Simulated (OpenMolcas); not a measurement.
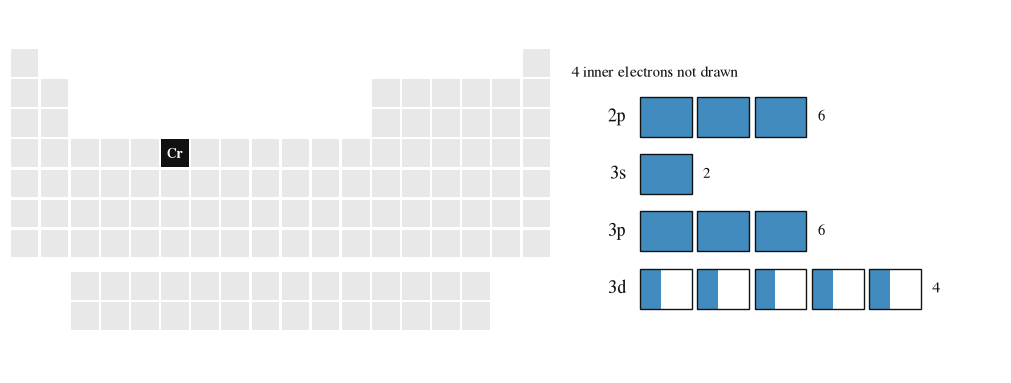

*Left, the place of chromium in the periodic table; right, the outer shells of the leading configuration of the lowest level: a box for each of the 2l + 1 orbitals, shaded by the share of the shell that is filled, with the electron count at the right.*

**Multiconfigurational calculation: Cr²⁺ (part 1 of 2)**

Cr²⁺, among 6 point charges of −2.2 e at 1.8 Å, octahedron (Oh), whose field is part of the energies. Computed at this level: state-averaged CASSCF, active space 4 electrons in the shell 3d, basis ANO-RCC-VDZP, DKH2 scalar Hamiltonian, spin-orbit coupling by RASSI with atomic mean-field integrals (OpenMolcas).

Output (extracts):
```
--- SEWARD ---
Basis set label: CR.ANO-RCC...5S4P2D1F.

      Electronic valence basis set:
      ------------------
      Associated Effective Charge  24.000000 au
      Associated Actual Charge     24.000000 au
      Nuclear Model: Point charge

      Shell  nPrim  nBasis  Cartesian Spherical Contaminant
         s      21       5        X
         p      15       4        X
         d      10       2                 X
         f       6       1                 X
                  Relativistic Douglas-Kroll-Hess integrals:
                    - DKH order of Hamiltonian: 2
                    - DKH order of Properties : 0
                  Atomic mean-field integrals
--- RASSCF ---
Wave function specifications:
      -----------------------------

      Number of closed shell electrons          18
      Number of electrons in active shells       4
      Max number of holes in RAS1 space          0
      Max nr of electrons in RAS3 space          0
      Number of inactive orbitals                9
      Number of active orbitals                  5
      Number of secondary orbitals              20
      Spin quantum number                      2.0
      State symmetry                             1
Orbital specifications:
      -----------------------

      Symmetry species                           1   2
                                                ag  au
      Frozen orbitals                            0   0
      Inactive orbitals                          3   6
      Active orbitals                            5   0
      RAS1 orbitals                              0   0
      RAS2 orbitals                              5   0
      RAS3 orbitals                              0   0
      Secondary orbitals                         7  13
      Deleted orbitals                           0   0
      Number of basis functions                 15  19
      Number of CSFs                             5
      Number of root(s) required                 5
      Iter CI   SX   CI       RASSCF       Energy    max ROT     max BLB   max BLB  Level Ln srch  Step   QN
          iter iter root      energy       change     param      element    value   shift minimum  type update
 Nr of preliminary CI iterations:   1
      Total energies have been shifted. Add                -1000.00 au
        1   1    7    0   -56.60105648    0.00E+00  -1.13E-01*   4  10 2 -1.70E-01*  0.63   0.00    SX    NO
        2   1    6    0   -56.65568409   -5.46E-02*  2.62E-02    6  12 2  9.18E-02*  0.76   0.00    SX    NO
        3   1    6    0   -56.66241538   -6.73E-03*  1.63E-02    8  15 1  2.40E-02*  0.72   0.00    SX    NO
        4   1    6    0   -56.66350187   -1.09E-03* -4.72E-03    6  13 1  6.96E-03*  0.73   0.00    SX    NO
        5   1    5    0   -56.66373098   -2.29E-04*  3.20E-03    6  13 1  4.50E-03*  0.73   1.69    LS   YES
        6   1    6    0   -56.66377664   -4.57E-05* -2.75E-03    5  11 2 -6.01E-03*  0.73   1.01    QN   YES
        7   1    5    0   -56.66380371   -2.71E-05*  2.28E-04    8  15 1 -3.50E-04*  0.73   0.96    QN   YES
        8   1    5    0   -56.66380422   -5.11E-07*  1.22E-04    6  12 2 -1.92E-04*  0.73   1.54    LS   YES
        9   1    4    0   -56.66380429   -7.08E-08*  3.70E-05    5  11 2 -1.42E-04*  0.73   1.00    QN   YES
       10   1    4    0   -56.66380431   -1.76E-08*  4.01E-06    6   9 2  2.12E-05   0.73   1.12    QN   YES
       11   1    3    0   -56.66380431   -3.88E-10  -1.15E-06    6   9 2  4.28E-06   0.73   1.17    QN   YES
      Convergence after 11 iterations
       12   1    3    0   -56.66380431   -2.55E-11  -1.15E-06    4  10 2  1.07E-06   0.73   1.17    QN   YES
      Natural orbitals and occupation numbers for root  1
      sym 1:   1.000000   1.000000   0.000000   1.000000   1.000000
      Natural orbitals and occupation numbers for root  2
      sym 1:   1.000000   1.000000   1.000000   1.000000   0.000000
      Natural orbitals and occupation numbers for root  3
      sym 1:  -0.000000   1.000000   1.000000   1.000000   1.000000
::    RASSCF root number  1 Total energy:  -1056.69887265
::    RASSCF root number  2 Total energy:  -1056.69887265
::    RASSCF root number  3 Total energy:  -1056.64042542
::    RASSCF root number  4 Total energy:  -1056.64042542
::    RASSCF root number  5 Total energy:  -1056.64042542
--- RASSCF ---
Wave function specifications:
      -----------------------------

      Number of closed shell electrons          18
      Number of electrons in active shells       4
      Max number of holes in RAS1 space          0
      Max nr of electrons in RAS3 space          0
      Number of inactive orbitals                9
      Number of active orbitals                  5
      Number of secondary orbitals              20
      Spin quantum number                      1.0
      State symmetry                             1
Orbital specifications:
      -----------------------

      Symmetry species                           1   2
                                                ag  au
      Frozen orbitals                            0   0
      Inactive orbitals                          3   6
      Active orbitals                            5   0
      RAS1 orbitals                              0   0
      RAS2 orbitals                              5   0
      RAS3 orbitals                              0   0
      Secondary orbitals                         7  13
      Deleted orbitals                           0   0
      Number of basis functions                 15  19
      Number of CSFs                            45
      Number of root(s) required                45
      Iter CI   SX   CI       RASSCF       Energy    max ROT     max BLB   max BLB  Level Ln srch  Step   QN
          iter iter root      energy       change     param      element    value   shift minimum  type update
 Nr of preliminary CI iterations:   1
      Total energies have been shifted. Add                -1000.00 au
        1   1    4    0   -56.53102537    0.00E+00  -1.13E-02    6  15 1 -1.50E-02*  0.71   0.00    SX    NO
        2   1    6    0   -56.53221369   -1.19E-03* -1.50E-03    4  12 2 -1.56E-02*  0.69   0.00    SX    NO
        3   1    5    0   -56.53236563   -1.52E-04* -1.25E-03    6  15 1 -1.83E-03*  0.70   0.00    SX    NO
        4   1    5    0   -56.53238683   -2.12E-05* -2.69E-04    4  12 2 -1.78E-03*  0.69   0.00    SX    NO
        5   1    5    0   -56.53238993   -3.11E-06*  1.23E-04    3  10 1 -3.58E-04*  0.69   1.46    LS   YES
        6   1    5    0   -56.53239027   -3.40E-07* -1.78E-04    4  12 2  3.81E-04*  0.69   1.00    QN   YES
        7   1    4    0   -56.53239048   -2.12E-07* -2.05E-05    2  10 2  3.57E-05   0.69   0.88    QN   YES
        8   1    3    0   -56.53239049   -4.47E-09  -1.56E-06    4   9 2  7.88E-06   0.69   1.04    QN   YES
      Convergence after  8 iterations
        9   1    3    0   -56.53239049   -7.39E-11  -1.56E-06    4   9 2  2.23E-06   0.69   1.04    QN   YES
      Natural orbitals and occupation numbers for root  1
      sym 1:   0.985814   1.937821   0.047081   1.012541   0.016743
      Natural orbitals and occupation numbers for root  2
      sym 1:   1.012199   1.938006   0.046660   0.986151   0.016985
      Natural orbitals and occupation numbers for root  3
      sym 1:   1.924012   0.999754   0.020349   1.000194   0.055692
::    RASSCF root number  1 Total energy:  -1056.65851568
::    RASSCF root number  2 Total energy:  -1056.65851568
::    RASSCF root number  3 Total energy:  -1056.65851568
::    RASSCF root number  4 Total energy:  -1056.61154791
::    RASSCF root number  5 Total energy:  -1056.61154791
::    RASSCF root number  6 Total energy:  -1056.61154791
::    RASSCF root number  7 Total energy:  -1056.61117442
::    RASSCF root number  8 Total energy:  -1056.61117442
::    RASSCF root number  9 Total energy:  -1056.60766725
::    RASSCF root number 10 Total energy:  -1056.60766725
::    RASSCF root number 11 Total energy:  -1056.60766725
::    RASSCF root number 12 Total energy:  -1056.59690696
::    RASSCF root number 13 Total energy:  -1056.59656193
::    RASSCF root number 14 Total energy:  -1056.57687251
::    RASSCF root number 15 Total energy:  -1056.57687251
::    RASSCF root number 16 Total energy:  -1056.56249636
::    RASSCF root number 17 Total energy:  -1056.56249636
::    RASSCF root number 18 Total energy:  -1056.56249636
::    RASSCF root number 19 Total energy:  -1056.55156754
::    RASSCF root number 20 Total energy:  -1056.55156754
::    RASSCF root number 21 Total energy:  -1056.55156754
::    RASSCF root number 22 Total energy:  -1056.54123545
::    RASSCF root number 23 Total energy:  -1056.54123545
::    RASSCF root number 24 Total energy:  -1056.54123545
::    RASSCF root number 25 Total energy:  -1056.52717508
::    RASSCF root number 26 Total energy:  -1056.52717508
::    RASSCF root number 27 Total energy:  -1056.52597401
::    RASSCF root number 28 Total energy:  -1056.52597401
::    RASSCF root number 29 Total energy:  -1056.52597401
::    RASSCF root number 30 Total energy:  -1056.51334515
--- RASSCF ---
Wave function specifications:
      -----------------------------

      Number of closed shell electrons          18
      Number of electrons in active shells       4
      Max number of holes in RAS1 space          0
      Max nr of electrons in RAS3 space          0
      Number of inactive orbitals                9
      Number of active orbitals                  5
      Number of secondary orbitals              20
      Spin quantum number                      0.0
      State symmetry                             1
Orbital specifications:
      -----------------------

      Symmetry species                           1   2
                                                ag  au
      Frozen orbitals                            0   0
      Inactive orbitals                          3   6
      Active orbitals                            5   0
      RAS1 orbitals                              0   0
      RAS2 orbitals                              5   0
      RAS3 orbitals                              0   0
      Secondary orbitals                         7  13
      Deleted orbitals                           0   0
      Number of basis functions                 15  19
      Number of CSFs                            50
      Number of root(s) required                50
      Iter CI   SX   CI       RASSCF       Energy    max ROT     max BLB   max BLB  Level Ln srch  Step   QN
          iter iter root      energy       change     param      element    value   shift minimum  type update
 Nr of preliminary CI iterations:   1
      Total energies have been shifted. Add                -1000.00 au
        1   1    4    0   -56.46735676    0.00E+00   5.68E-03    8  13 1  8.35E-03*  0.68   0.00    SX    NO
        2   1    6    0   -56.46764395   -2.87E-04*  7.57E-04    4  12 2 -7.84E-03*  0.68   0.00    SX    NO
        3   1    5    0   -56.46768035   -3.64E-05* -7.07E-04    8  13 1  1.04E-03*  0.68   0.00    SX    NO
        4   1    5    0   -56.46768528   -4.93E-06*  1.36E-04    4  12 2 -8.91E-04*  0.68   0.00    SX    NO
        5   1    5    0   -56.46768598   -6.96E-07* -1.46E-04    3  10 1 -1.42E-04*  0.68   1.36    QN   YES
        6   1    4    0   -56.46768609   -1.18E-07* -8.26E-06    4   9 2  1.27E-05   0.68   0.95    QN   YES
        7   1    3    0   -56.46768609   -5.76E-10   5.53E-07    4  12 2  3.46E-06   0.68   1.03    QN   YES
      Convergence after  7 iterations
        8   1    3    0   -56.46768609   -1.36E-11   5.53E-07    4  12 2  9.44E-07   0.68   1.03    QN   YES
      Natural orbitals and occupation numbers for root  1
      sym 1:   1.865171   0.996766   0.999666   0.038216   0.100181
      Natural orbitals and occupation numbers for root  2
      sym 1:   1.868581   1.002391   0.994203   0.036610   0.098215
      Natural orbitals and occupation numbers for root  3
      sym 1:   1.868688   0.976890   1.020119   0.097849   0.036454
::    RASSCF root number  1 Total energy:  -1056.61526982
::    RASSCF root number  2 Total energy:  -1056.61526982
::    RASSCF root number  3 Total energy:  -1056.61526982
::    RASSCF root number  4 Total energy:  -1056.60956377
::    RASSCF root number  5 Total energy:  -1056.60956377
::    RASSCF root number  6 Total energy:  -1056.58506467
::    RASSCF root number  7 Total energy:  -1056.56903447
::    RASSCF root number  8 Total energy:  -1056.56903447
::    RASSCF root number  9 Total energy:  -1056.56903447
::    RASSCF root number 10 Total energy:  -1056.56865515
::    RASSCF root number 11 Total energy:  -1056.56044255
::    RASSCF root number 12 Total energy:  -1056.56044255
::    RASSCF root number 13 Total energy:  -1056.56044255
::    RASSCF root number 14 Total energy:  -1056.54323686
::    RASSCF root number 15 Total energy:  -1056.54323686
::    RASSCF root number 16 Total energy:  -1056.50952059
::    RASSCF root number 17 Total energy:  -1056.50952059
::    RASSCF root number 18 Total energy:  -1056.50952059
::    RASSCF root number 19 Total energy:  -1056.50096402
::    RASSCF root number 20 Total energy:  -1056.50096402
::    RASSCF root number 21 Total energy:  -1056.50019564
::    RASSCF root number 22 Total energy:  -1056.48787444
::    RASSCF root number 23 Total energy:  -1056.48787444
::    RASSCF root number 24 Total energy:  -1056.48787444
::    RASSCF root number 25 Total energy:  -1056.48568768
::    RASSCF root number 26 Total energy:  -1056.48568768
::    RASSCF root number 27 Total energy:  -1056.48568768
::    RASSCF root number 28 Total energy:  -1056.47429848
::    RASSCF root number 29 Total energy:  -1056.45471577
::    RASSCF root number 30 Total energy:  -1056.45471577
```

(Continued in part 2.) Outcome of the run: converged.

The OpenMolcas run behind this took 19 s (wall time) on one thread of Arm Neoverse V2. Command: `OMP_NUM_THREADS=1 MOLCAS_MEM=1689 MOLCAS_PROJECT=a pymolcas a.inp > a.log`. The host was shared with other jobs.
